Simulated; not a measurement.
**SmMn$_{2}$Ge$_{2}$: density, localisation and related maps**

Input

```
crystal:
  lattice:
    - [-2.0669526445, 2.0669526445, 5.5406980549]
    - [2.0669526445, -2.0669526445, 5.5406980549]
    - [2.0669526445, 2.0669526445, -5.5406980549]
  atoms:
    - { symbol: Sm, position: [0.0, 0.0, 0.0], spin: 5.0 }
    - { symbol: Ge, position: [0.38647877, 0.38647877, 0.0] }
    - { symbol: Ge, position: [0.61352123, 0.61352123, 0.0] }
    - { symbol: Mn, position: [0.25, 0.75, 0.5], spin: 4.0 }
    - { symbol: Mn, position: [0.75, 0.25, 0.5], spin: 4.0 }
hamiltonian:
  xc: pbesol
  pseudopotentials: { kind: paw }
magnetization:
  spin_polarized: true
kpoints:
  mp_grid: { grid: [9, 9, 9] }
  band_path:
    path:
      - [[0.0, 0.0, 0.0], [-0.5, 0.5, 0.0], [-0.5, 0.5, -0.0695828304], [-0.2847914152, 0.2847914152, -0.2847914152], [0.0, 0.0, 0.0], [0.5, 0.5, -0.5], [0.2847914152, 0.7152085848, -0.7152085848], [0.0, 0.5, -0.5], [-0.25, 0.75, -0.25], [0.0695828304, 0.9304171696, -0.5], [0.5, 0.5, -0.5]]
      - [[-0.5, 0.5, 0.0], [-0.25, 0.75, -0.25]]
    npoints: 14
scf:
  occupations: { method: fermi_dirac, width: 0.05 }
  n_extra_bands: 12
output:
  forces: true
  stress: true
  eigenvalues: true
  fatbands: true
  write_density: true
  write_potential: true
  elf: true
  volumetric_format: npy
```

Launched as:

```sh
dft run input.yaml --threads 2 --pin off --max-ram 5632MiB --backend cpu --events-out ev --progress --plain --runs-dir out
```

Below, planes, directions and counts refer to the conventional cell (a = 4.13 Å, b = 4.13 Å, c = 11.08 Å, α = 90.00°, β = 90.00°, γ = 90.00°).

Space group I4/mmm; a structure from a database of computed crystals, not necessarily the ambient phase; computed pressure about −10 GPa in this cell; the SCF solution may not be the lowest one; no Hubbard U on the f states and no spin–orbit coupling; the program warned that another magnetic order may lie lower and a starting moment wasn't kept; spin-polarised.

Method: Kohn-Sham DFT of a periodic cell, PBEsol, built-in PAW.

The density is the valence pseudo-density of a PAW calculation; it isn't the true density close to the nuclei.

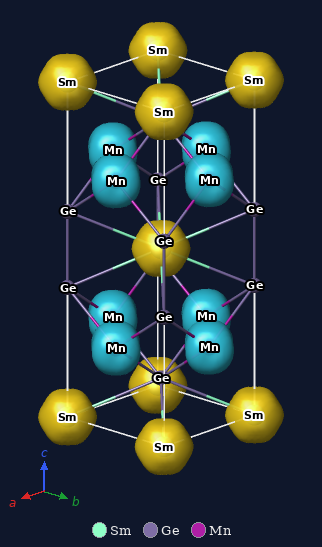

Figure 1. Isosurfaces of the spin density at +0.2 (yellow) and −0.2 e/Å³ (cyan), seen at an oblique angle. Sticks mark near contacts.

Q: Describe the spin distribution.

A: The spin density sits on Sm: +5.6 μB (×2); Mn: −2.6 μB (×4) in one cell of 10 atoms, with smaller moments on other sites: Ge (up to +0.08 μB). The cell of the calculation (5 atoms) carries 0.8 μB of net spin moment.

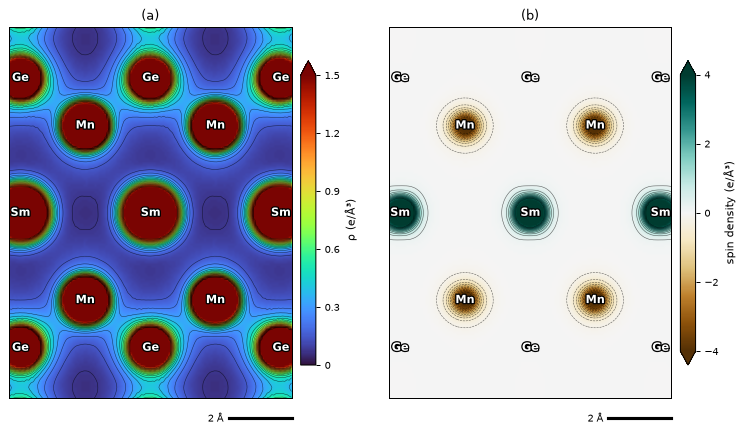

Figure 2. (a) valence charge density (pseudo); (b) spin density on the (100) plane of the conventional cell.

Q: Read the bonding off the picture.

A:
- Atoms in the plane: Sm, Ge and Mn.
- Mn–Ge (2.56 Å): ρ at the midpoint is about 0.34 e/Å³.
- Between the atoms the lowest density in this plane is 0.06 e/Å³.

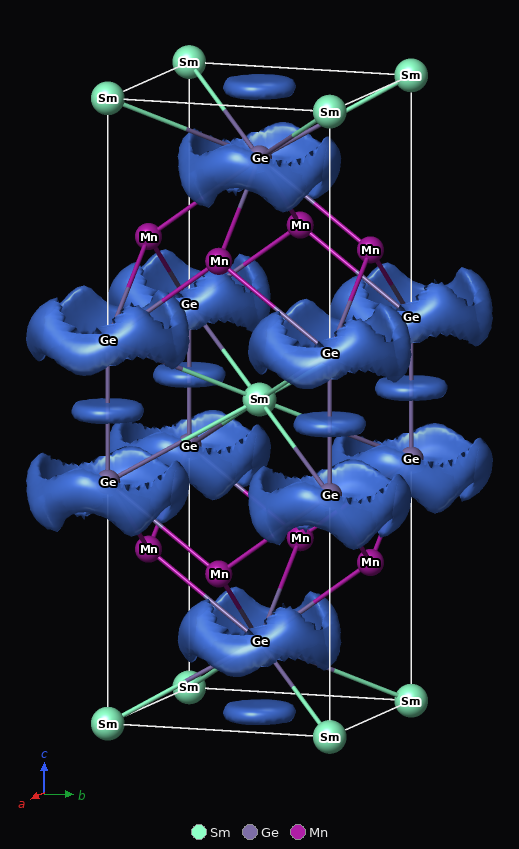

Figure 3. Isosurface of the ELF at 0.55 (blue), seen slightly off an axis. Core shells and regions of very low density are left out. Sticks mark near contacts.

Q: Where are the electrons localised?

A: The ELF exceeds this value in two regions between bonded Ge–Ge atoms and four regions wrapped around Ge (the valence shell of each), counted in one cell of 10 atoms. Any copies at cell faces, edges or corners count once. Along the contacts the grid gives the following. Ge–Ge (2.52 Å): the ELF peaks at about 0.60 between the atoms. Mn–Ge (2.56 Å): the ELF is about 0.40 at the midpoint.
